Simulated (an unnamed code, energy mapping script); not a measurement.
**EuGe3Ir: energy mapping under PBEsol+U with a computed U**

Aim: the exchange couplings of EuGe3Ir from the energies of a few collinear orders, and the ordering temperature that they give.

Main program and level: unnamed code; PBEsol with U on Eu f by linear response, ortho-atomic projectors; plane waves, U on orthogonalised atomic orbitals unless named otherwise, collinear spin, no spin–orbit coupling.

The experiments to compare with:

“Magnetic properties and complex magnetic phase diagram in non centrosymmetric EuRhGe3 and EuIrGe3 single crystals” (2015, arxiv:1503.00936) reports for EuIrGe3, tetragonal BaNiSn3-type, by magnetic susceptibility at 0.1 T (In-flux-grown single crystal): ordering temperature (TN1, paramagnetic to amplitude-modulated AFM) 12.4 K [measured in 0.1 T; upper transition, into the incommensurate amplitude-modulated phase …].

**1. The structure**

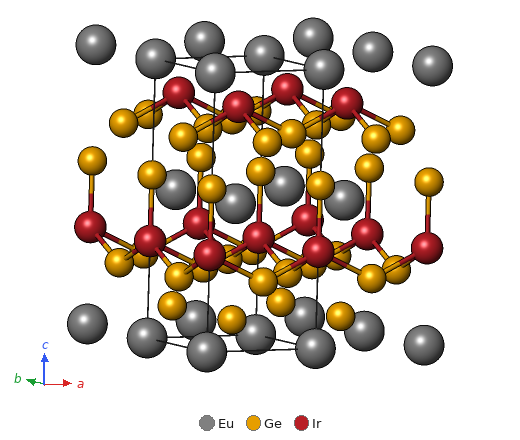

The starting structure, seen slightly off an axis (europium grey, germanium orange, iridium red). 2×2×1 cells are drawn. This picture shows the conventional cell, with its axes. Some periodic images of atoms are drawn too.

As a file:

```cif
data_structure
_symmetry_space_group_name_H-M 'I4mm'
_symmetry_Int_Tables_number 107
_cell_length_a 4.4723
_cell_length_b 4.4723
_cell_length_c 10.1347
_cell_angle_alpha 90.000
_cell_angle_beta 90.000
_cell_angle_gamma 90.000
_cell_volume 202.71
loop_
_atom_site_label
_atom_site_type_symbol
_atom_site_symmetry_multiplicity
_atom_site_Wyckoff_symbol
_atom_site_fract_x
_atom_site_fract_y
_atom_site_fract_z
_atom_site_occupancy
Eu1 Eu 2 a 0.00000 0.00000 0.00035 1
Ge1 Ge 4 b 0.50000 0.00000 0.24508 1
Ge2 Ge 2 a 0.50000 0.50000 0.08438 1
Ir1 Ir 2 a 0.00000 0.00000 0.34772 1
```

The cell comes from a database of computed structures, and need not be the one that the compound takes in experiment.

With a computed U no number in the result is fitted to experiment, though U carries the errors of its own one-shot run.

**2. Computing U**

A small shift of the shell's potential moves charge, once with all else frozen (χ₀) and once with the crystal screening it (χ); U is the difference of their inverses, taken as matrices. The response is summed over a mesh of wavevectors, so that a shifted site feels less of its own images.

input.yaml

```yaml
crystal:
  lattice:
    - [2.236154, -2.236154, -5.067373]
    - [2.236154, -2.236154, 5.067373]
    - [-4.472308, -4.472308, 0.0]
  atoms:
    - { symbol: Eu, position: [0.499649, 0.500351, 0.5], spin: 7.0 }
    - { symbol: Eu, position: [0.999649, 0.000351, 0.0], spin: -7.0 }
    - { symbol: Ge, position: [0.504924, 0.995076, 0.25] }
    - { symbol: Ge, position: [0.004924, 0.495076, 0.75] }
    - { symbol: Ge, position: [0.004924, 0.495076, 0.25] }
    - { symbol: Ge, position: [0.504924, 0.995076, 0.75] }
    - { symbol: Ge, position: [0.915619, 0.084381, 0.5] }
    - { symbol: Ge, position: [0.415619, 0.584381, 0.0] }
    - { symbol: Ir, position: [0.152284, 0.847716, 0.5] }
    - { symbol: Ir, position: [0.652284, 0.347716, 0.0] }
magnetization:
  spin_polarized: true
kpoints:
  mp_grid: { grid: [4, 4, 4] }
hamiltonian:
  xc: pbesol
  hubbard:
    sites: [{ species: Eu, l: f, u_eff: linear-response }]
    projectors: ortho-atomic
    lr: { qmesh: [2, 2, 1], qmesh_shift: [0.5, 0.5, 0.5] }
scf:
  occupations: { method: fermi_dirac, width: 0.1 }
output:
  eigenvalues: true
```

The run is started by

```sh
$ dft run input.yaml --threads 8 --pin off --max-ram 61440MiB --backend cuda --events-out ev --progress --plain --runs-dir out --max-vram 78GiB
```

Numbers of over 12 decimals in the logs are rounded to 6 here.

Output:

```text
Engine: dft, aarch64-unknown-linux-gnu
Pseudopotentials: kind: paw
Pseudopotential: Eu, paw, valence charge 17, recommended cutoff 420 eV (normal), Eu.paw
Pseudopotential: Ge, paw, valence charge 14, recommended cutoff 420 eV (normal), Ge.paw
Pseudopotential: Ir, paw, valence charge 17, recommended cutoff 420 eV (normal), Ir.paw
Functional definition: PBEsol
  exchange = pbesol_x
  correlation = pbesol_c
davidson cushion auto → off  (block headroom 24 ≥ Hubbard manifold empty extent 8; pin scf.eigensolver.cushion to override)
LR-U cycle 1: input U_eff = [0.000, 0.000] eV
[...]
Crystal: 10 atoms, lattice volume = 202.711 Å³
Basis set: ecut = 420 eV, 3943 PW (Γ)
Bands: 100, of which v1, the nominal top of the filled ones, is band 76 counted from 1 (75 counted from 0)
Symmetry: 4 space group operations
Space group: Amm2 (ITA 38), of the structure as read, at distance tolerance 5.9e-5 Å
Magnetic group: BNS 38.194 (UNI 292), of the structure as read, at distance tolerance 5.9e-5 Å
k-points: 21 of 64 (time reversal used)
Non-local potential: Eu, projectors of the file, l = 0: 3, l = 1: 2, l = 2: 2, l = 3: 3
Non-local potential: Ge, projectors of the file, l = 0: 2, l = 1: 2, l = 2: 3, l = 3: 1
Non-local potential: Ir, projectors of the file, l = 0: 3, l = 1: 2, l = 2: 2, l = 3: 1
PAW form: soft (Blöchl's): semilocal exchange-correlation on the pseudo side does not see the compensation charge
PAW frozen core: Eu, regenerated for the run's functional, and the local potential with it (the file was generated under x = pbe(κ = 0.804, μ = 0.219515), c = pbe(β = 0.066725))
PAW frozen core: Ge, regenerated for the run's functional, and the local potential with it (the file was generated under x = pbe(κ = 0.804, μ = 0.219515), c = pbe(β = 0.066725))
PAW frozen core: Ir, regenerated for the run's functional, and the local potential with it (the file was generated under x = pbe(κ = 0.804, μ = 0.219515), c = pbe(β = 0.066725))
PAW one-centre angular grid: Eu, 590 points (default); XC on 64 Gauss nodes
PAW one-centre angular grid: Ge, 590 points (default); XC on 64 Gauss nodes
PAW one-centre angular grid: Ir, 590 points (default); XC on 64 Gauss nodes
Initial density: superposition of atomic densities (chi_scale 0.1, normalization cell)
Starting moments: Σ|m| = 14 μB on 2 of 10 sites
Starting magnetic order: antiferromagnet; a translation exchanges its spin sublattices: spin-degenerate at every k-point
Initial wavefunctions: pseudopotential atomic-orbital guess
[...]
Functional: x = pbesol(κ = 0.804, μ = 0.123457), c = pbesol(β = 0.046)
the translation (0.5, 0.5, 0.5) carries every atom to within crystal.symmetry.tolerance of an atom of its element with the starting moment reversed, but both spin channels are solved: the dense algebra is the device's
iter 1 solved again at ethr=5.83e-3 eV; its pass at ethr=1.00e-1 eV (dr2=8.87e0 eV) is discarded
SCF iter   1: F=—  HF=-66451.133319 eV  |F-HF|=—  |Δ(HF+E_count)|=         —  Δρ=1.78e-1 (↑1.78e-1 ↓1.78e-1)  dr2=8.73e0  dr2_m=5.72e1  M=-0.000 μB ∫|m|=14.696 μB  β_m=1.00  ethr=5.83e-3  ⟨swp⟩=3.2  Hψ=19320  notcnv=0
preconditioner: auto → Kerker (q_TF=auto, 2.600 Å⁻¹)  [metal: Δε(μ)=0.099 eV  Ē_g=16.953 eV  σ=0.100 eV  W_gap=0.24  n_scr=66 (ndim 8)  ℏωp=30.0 eV  f_vac=0.000  D(μ)=3.21/eV (n_scr^D=20)]
spin=Collinear: Kerker preconditioning applied to the charge; magnetization (m = ρ↑ − ρ↓) channel mixes plain (no charge-response kernel on spin).
SCF iter   2: F=—  HF=-66437.361938 eV  |F-HF|=—  |Δ(HF+E_count)|=    1.38e1  Δρ=1.87e-2 (↑1.87e-2 ↓1.82e-2)  dr2=4.13e0  dr2_m=5.61e-2  M=-0.001 μB ∫|m|=13.476 μB  β_m=0.30  ethr=5.75e-3  ⟨swp⟩=5.0  Hψ=10565  notcnv=0  defer=7
[...]
SCF iter  14: F=—  HF=-66454.460633 eV  |F-HF|=—  |Δ(HF+E_count)|=   3.47e-3  Δρ=1.15e-4 (↑1.15e-4 ↓1.07e-4)  dr2=2.74e-5  dr2_m=1.88e-5  M=-0.001 μB ∫|m|=13.813 μB  β_m=0.30  ethr=1.09e-7  ⟨swp⟩=3.0  Hψ=7821  notcnv=0
Mixer restart at iter 14: flushing history
spin-set hold released at iteration 14 (site moments contracting): the magnetisation degrees of freedom join the quasi-Newton model from the next iteration; the mixer history was flushed
[...]
SCF 1 converged in 29 iterations: F = -66454.464009 eV  dr2 = 7.62e-12
[...]
SCF 2 converged in 13 iterations: F = -66453.353213 eV  dr2 = 9.19e-8
SCF converged after 13 iterations
[...]
E_nonlocal   = 3636.080330
  E_hartree    = 8517.909989
  E_xc         = -1335.381995
  E_vxc        = -1393.475853  (∫ρ·V_xc dr)
  E_hubbard    = 0.470546  (on-site DFT+U / exact-exchange correction)
  E_vhub       = -50.063782  (the Hubbard potential's part of the band-sum identity)
  E_paw        = -42630.618585  (= ΣΔE_a)
  E_vpaw       = -2798.360668  (= ΣTr[D̂ρ^β])
  E_aug_tail   = 0.002104  (compensation charges beyond the density's cutoff)
  E_ewald      = -17201.123594
  E_core_change = 7.211849  (= ΣΔE_core)
  E_smearing   = -0.092560  (= −TS)
  E_closure    = -0.000000  (closes the sum)
  Σ components = -66453.353213   (vs F -66453.353213, Δ=0.00e0)
--- Band table (eV; the first three rows and the last of 42) ---
  k-point 0 ↑: bands = ["-78.7470", "-78.7425", "-35.6532", "-35.6500", "-35.6497", "-35.6486", "-35.6433", "-35.6421", "-26.8515", "-23.7397", "-11.3775", "-11.3655", "-11.3649", "-11.3627", "-11.3455", "-11.3430", "-11.3428", "-11.3416", "-11.3325", "-11.3132", "-11.3130", "-11.2785", "-11.2645", "-11.2626", "-11.2566", "-11.2449", "-11.2337", "-11.2334", "-11.2334", "-11.2313", "-11.2285", "-11.2285", "-11.2056",  [...]
  k-point 1 ↑: bands = ["-78.7470", "-78.7425", "-35.6532", "-35.6500", "-35.6496", "-35.6488", "-35.6434", "-35.6421", "-26.8514", "-23.7397", "-11.3760", "-11.3675", "-11.3617", "-11.3557", "-11.3456", "-11.3452", "-11.3426", "-11.3403", "-11.3325", "-11.3206", "-11.3058", "-11.2742", "-11.2700", "-11.2597", "-11.2539", "-11.2516", "-11.2364", "-11.2357", "-11.2338", "-11.2336", "-11.2306", "-11.2273", "-11.2046",  [...]
  k-point 2 ↑: bands = ["-78.7470", "-78.7425", "-35.6532", "-35.6499", "-35.6493", "-35.6491", "-35.6434", "-35.6421", "-26.8514", "-23.7396", "-11.3724", "-11.3722", "-11.3533", "-11.3533", "-11.3442", "-11.3441", "-11.3383", "-11.3381", "-11.3351", "-11.3351", "-11.2879", "-11.2879", "-11.2639", "-11.2638", "-11.2482", "-11.2482", "-11.2460", "-11.2460", "-11.2339", "-11.2339", "-11.2281", "-11.2280", "-11.2007",  [...]
  k-point 20 ↓: bands = ["-78.7470", "-78.7425", "-35.6532", "-35.6499", "-35.6493", "-35.6491", "-35.6434", "-35.6422", "-26.8513", "-23.7395", "-11.3735", "-11.3734", "-11.3528", "-11.3528", "-11.3443", "-11.3442", "-11.3380", "-11.3379", "-11.3352", "-11.3351", "-11.2881", "-11.2881", "-11.2638", "-11.2636", "-11.2482", "-11.2482", "-11.2426", "-11.2426", "-11.2338", "-11.2337", "-11.2282", "-11.2281", "-11.2015", [...]
Occupation matrices written to <dir>
```

Run time: 22 s. Hardware: 1 × NVIDIA GB200 with 8 threads of Arm Neoverse V2, shared host; peak memory 3.7 GiB.

Site by site:

```csv
site,electrons,χ₀ (1/eV),χ (1/eV),U (eV)
Eu1,6.731,-1.411,-0.1243,7.33
Eu2,6.731,-1.411,-0.1243,7.33
```

For Eu1 the on-site elements alone give 1/χ₀ − 1/χ = 7.33 eV, the inverses of the full matrices 7.33 eV, and the program reports 7.33 eV. The state, moments and gap printed next belong to the closing SCF at this U.

The mean over each element's sites is typed into the runs below, where the first set of runs used U = 6 eV on Eu f, ortho-atomic projectors.

**3. Parallel start in cell A (10 atoms)**

Each cell gets its own parallel run on the same mesh, so that most of the mesh error cancels in the differences.

input.yaml

```yaml
crystal:
  lattice:
    - [2.236154, -2.236154, -5.067373]
    - [2.236154, -2.236154, 5.067373]
    - [-4.472308, -4.472308, 0.0]
  atoms:
    - { symbol: Eu, position: [0.499649, 0.500351, 0.5], spin: 7.0 }
    - { symbol: Eu, position: [0.999649, 0.000351, 0.0], spin: 7.0 }
    - { symbol: Ge, position: [0.504924, 0.995076, 0.25] }
    - { symbol: Ge, position: [0.004924, 0.495076, 0.75] }
    - { symbol: Ge, position: [0.004924, 0.495076, 0.25] }
    - { symbol: Ge, position: [0.504924, 0.995076, 0.75] }
    - { symbol: Ge, position: [0.915619, 0.084381, 0.5] }
    - { symbol: Ge, position: [0.415619, 0.584381, 0.0] }
    - { symbol: Ir, position: [0.152284, 0.847716, 0.5] }
    - { symbol: Ir, position: [0.652284, 0.347716, 0.0] }
magnetization:
  spin_polarized: true
kpoints:
  mp_grid: { grid: [8, 8, 7] }
hamiltonian:
  xc: pbesol
  hubbard:
    sites:
      - { species: Eu, l: f, u_eff: 7.33 }
      - { site: 0, l: f, u_eff: 7.33, starting_ns: [{ spin: up, occupation_matrix: eu1_major }, { spin: down, occupation_matrix: eu1_minor }] }
      - { site: 1, l: f, u_eff: 7.33, starting_ns: [{ spin: up, occupation_matrix: eu1_major }, { spin: down, occupation_matrix: eu1_minor }] }
    projectors: ortho-atomic
    occupation_matrices:
      eu1_major:
        matrix:
          - [0.99, 0.0, 0.0, 0.0, 0.0, 0.0, 0.0]
          - [0.0, 0.993, 0.0, 0.0, 0.0, -0.002, 0.0]
          - [0.0, 0.0, 0.993, 0.0, 0.0, 0.0, 0.002]
          - [0.0, 0.0, 0.0, 0.993, 0.0, 0.0, 0.0]
          - [0.0, 0.0, 0.0, 0.0, 0.989, 0.0, 0.0]
          - [0.0, -0.002, 0.0, 0.0, 0.0, 0.993, 0.0]
          - [0.0, 0.0, 0.002, 0.0, 0.0, 0.0, 0.993]
      eu1_minor:
        matrix:
          - [0.001, 0.0, 0.0, 0.0, 0.0, 0.0, 0.0]
          - [0.0, 0.001, 0.0, 0.0, 0.0, 0.0, 0.0]
          - [0.0, 0.0, 0.001, 0.0, 0.0, 0.0, 0.0]
          - [0.0, 0.0, 0.0, 0.002, 0.0, 0.0, 0.0]
          - [0.0, 0.0, 0.0, 0.0, 0.001, 0.0, 0.0]
          - [0.0, 0.0, 0.0, 0.0, 0.0, 0.001, 0.0]
          - [0.0, 0.0, 0.0, 0.0, 0.0, 0.0, 0.001]
scf:
  occupations: { method: fermi_dirac, width: 0.1 }
output:
  eigenvalues: true
```

Output:

```text
[...]
Crystal: 10 atoms, lattice volume = 202.711 Å³
Basis set: ecut = 420 eV, 3943 PW (Γ)
Bands: 100, of which v1, the nominal top of the filled ones, is band 76 counted from 1 (75 counted from 0)
Symmetry: 8 space group operations
[...]
k-points: 84 of 448 (time reversal used)
[...]
Starting moments: Σ|m| = 14 μB on 2 of 10 sites
[...]
SCF iter   1: F=—  HF=-66450.793019 eV  |F-HF|=—  |Δ(HF+E_count)|=         —  Δρ=2.05e-1 (↑2.05e-1 ↓1.55e-1)  dr2=9.48e0  dr2_m=5.96e1  M=14.503 μB ∫|m|=14.885 μB  β_m=1.00  ethr=3.10e-3  ⟨swp⟩=5.9  Hψ=55287  notcnv=0  defer=28
[...]
SCF iter   2: F=—  HF=-66436.034837 eV  |F-HF|=—  |Δ(HF+E_count)|=    1.48e1  Δρ=3.93e-2 (↑3.93e-2 ↓1.86e-2)  dr2=3.15e0  dr2_m=1.18e0  M=14.140 μB ∫|m|=14.552 μB  β_m=1.00  ethr=3.10e-3  ⟨swp⟩=3.0  Hψ=40630  notcnv=0  defer=1501
[...]
SCF iter   5: F=—  HF=-66450.548895 eV  |F-HF|=—  |Δ(HF+E_count)|=    4.24e0  Δρ=4.42e-3 (↑2.36e-3 ↓4.42e-3)  dr2=2.48e-2  dr2_m=1.76e-2  M=14.000 μB ∫|m|=14.340 μB  β_m=0.30  ethr=3.80e-5  ⟨swp⟩=2.5  Hψ=32367  notcnv=0  defer=1580
[...]
SCF iter   7: F=—  HF=-66453.327348 eV  |F-HF|=—  |Δ(HF+E_count)|=    1.35e0  Δρ=1.80e-3 (↑1.80e-3 ↓1.29e-3)  dr2=1.50e-3  dr2_m=4.23e-3  M=13.985 μB ∫|m|=14.305 μB  β_m=0.79  ethr=9.24e-6  ⟨swp⟩=3.2  Hψ=37135  notcnv=0  defer=1580
[...]
SCF 1 converged in 13 iterations: F = -66453.331024 eV  dr2 = 8.42e-8
[...]
SCF converged after 13 iterations
[...]
--- Specified on-site occupations, and those of the state reported ---
  electrons in the specified blocks: 13.9040 specified, 13.9078 found
  site 1 (l=f) ↑: largest change of an orbital's occupation 0.0005; electrons 6.9440 specified, 6.9446 found; spectral distance 0.0006
[...]
site 0 (l=f) ↓: largest change of an orbital's occupation 0.0005; electrons 0.0080 specified, 0.0093 found; spectral distance 0.0009
[...]
--- Band table (eV; the first three rows and the last of 168) ---
[...]
Occupation matrices written to <dir>
```

It took 4.8 s on 1 × NVIDIA GB200 with 8 threads; peak memory 1.7 GiB; 26 s of CPU time.

Spin moment in the sphere by atom:

```csv
atom,spin moment in the sphere (μB)
Eu1,6.92
Eu2,6.92
Ge3,-0.01
Ge4,-0.01
Ge5,-0.01
Ge6,-0.01
Ge7,-0.01
Ge8,-0.01
Ir9,-0.03
Ir10,-0.03
```

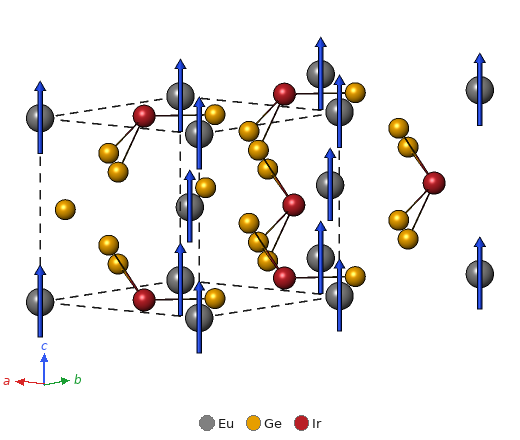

Spin moment in the sphere as arrows, the longest 6.92 μB. Up and down stand for the sign. Arrows give size and sign along the axis of quantisation, drawn up and down the page. 1×2×1 cells are drawn. Some periodic images of atoms are drawn too.

The run ends ferromagnetic.

**4. Run 2 (compensated +−; cell A, 10 atoms)**

This order reverses 4 of the 4 neighbours at 4.47 Å, 4 of the 8 neighbours at 5.97 Å and 0 of the 4 neighbours at 6.33 Å, counted for an average magnetic atom.

input.yaml, as its differences from that of step 3:

```diff
@@ -7,3 +7,3 @@
     - { symbol: Eu, position: [0.499649, 0.500351, 0.5], spin: 7.0 }
-    - { symbol: Eu, position: [0.999649, 0.000351, 0.0], spin: 7.0 }
+    - { symbol: Eu, position: [0.999649, 0.000351, 0.0], spin: -7.0 }
     - { symbol: Ge, position: [0.504924, 0.995076, 0.25] }
@@ -26,3 +26,3 @@
       - { site: 0, l: f, u_eff: 7.33, starting_ns: [{ spin: up, occupation_matrix: eu1_major }, { spin: down, occupation_matrix: eu1_minor }] }
-      - { site: 1, l: f, u_eff: 7.33, starting_ns: [{ spin: up, occupation_matrix: eu1_major }, { spin: down, occupation_matrix: eu1_minor }] }
+      - { site: 1, l: f, u_eff: 7.33, starting_ns: [{ spin: up, occupation_matrix: eu1_minor }, { spin: down, occupation_matrix: eu1_major }] }
     projectors: ortho-atomic
```

Output:

```text
[...]
Crystal: 10 atoms, lattice volume = 202.711 Å³
Basis set: ecut = 420 eV, 3943 PW (Γ)
Bands: 100, of which v1, the nominal top of the filled ones, is band 76 counted from 1 (75 counted from 0)
Symmetry: 4 space group operations
[...]
k-points: 84 of 448 (time reversal used)
[...]
Starting moments: Σ|m| = 14 μB on 2 of 10 sites
[...]
SCF iter   1: F=—  HF=-66450.880802 eV  |F-HF|=—  |Δ(HF+E_count)|=         —  Δρ=1.82e-1 (↑1.82e-1 ↓1.82e-1)  dr2=9.49e0  dr2_m=5.96e1  M=-0.000 μB ∫|m|=14.853 μB  β_m=1.00  ethr=3.10e-3  ⟨swp⟩=5.9  Hψ=57201  notcnv=0  defer=107
[...]
SCF iter   2: F=—  HF=-66436.039681 eV  |F-HF|=—  |Δ(HF+E_count)|=    1.48e1  Δρ=3.09e-2 (↑3.09e-2 ↓3.05e-2)  dr2=3.17e0  dr2_m=1.17e0  M=-0.002 μB ∫|m|=14.525 μB  β_m=1.00  ethr=3.10e-3  ⟨swp⟩=3.0  Hψ=46064  notcnv=0  defer=1989
[...]
SCF iter   5: F=—  HF=-66450.559734 eV  |F-HF|=—  |Δ(HF+E_count)|=    4.23e0  Δρ=3.59e-3 (↑3.47e-3 ↓3.59e-3)  dr2=1.98e-2  dr2_m=1.83e-2  M=-0.000 μB ∫|m|=14.307 μB  β_m=0.30  ethr=4.21e-5  ⟨swp⟩=3.0  Hψ=31382  notcnv=0  defer=2114
[...]
SCF iter   6: F=—  HF=-66451.987806 eV  |F-HF|=—  |Δ(HF+E_count)|=    1.43e0  Δρ=3.67e-3 (↑3.57e-3 ↓3.67e-3)  dr2=1.31e-2  dr2_m=2.13e-2  M=-0.000 μB ∫|m|=14.296 μB  β_m=0.63  ethr=1.30e-5  ⟨swp⟩=2.7  Hψ=27643  notcnv=0  defer=2114
[...]
SCF 1 converged in 15 iterations: F = -66453.334339 eV  dr2 = 5.66e-9
[...]
SCF converged after 15 iterations
[...]
--- Specified on-site occupations, and those of the state reported ---
  electrons in the specified blocks: 13.9040 specified, 13.9075 found
[...]
--- Band table (eV; the first three rows and the last of 168) ---
[...]
Occupation matrices written to <dir>
```

It took 6.5 s on 1 × NVIDIA GB200 with 8 threads; peak memory 1.7 GiB; 33 s of CPU time.

Spin moment in the sphere by atom:

```csv
atom,spin moment in the sphere (μB)
Eu1,6.93
Eu2,-6.93
Ge3,0.00
Ge4,0.00
Ge5,0.00
Ge6,0.00
Ge7,0.00
Ge8,0.00
Ir9,-0.01
Ir10,0.01
```

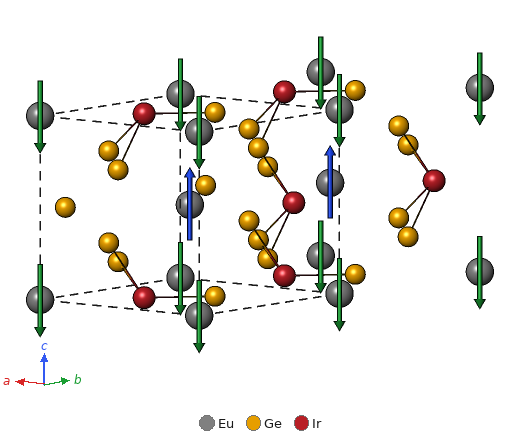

Spin moment in the sphere as arrows, the longest 6.93 μB. Up and down stand for the sign. Arrows give size and sign along the axis of quantisation, drawn up and down the page. The two directions have two colours. 1×2×1 cells are drawn. Some periodic images of atoms are drawn too.

The run ends antiferromagnetic, 1.65 meV a magnetic atom below the parallel order of its cell (energies taken at zero occupation width, not the printed F).

(Continued in part 2 of 3.)

[Logs and program files are shortened in this print: banners, set-up blocks, solver, clock and traceback lines can be left out without a mark of their own.]

[Logs are printed without paths, hosts, clocks, repeated set-up lines and the standing remarks that a program may print on its own settings, such as how far it seeks lower states.]

[Hosts, paths, dates, database ids (printed as entryN), source tags and the programs' standing remarks are cut or masked in the printed files.]

[Where a cell is said to come from a database of computed structures, the database is the Materials Project.]
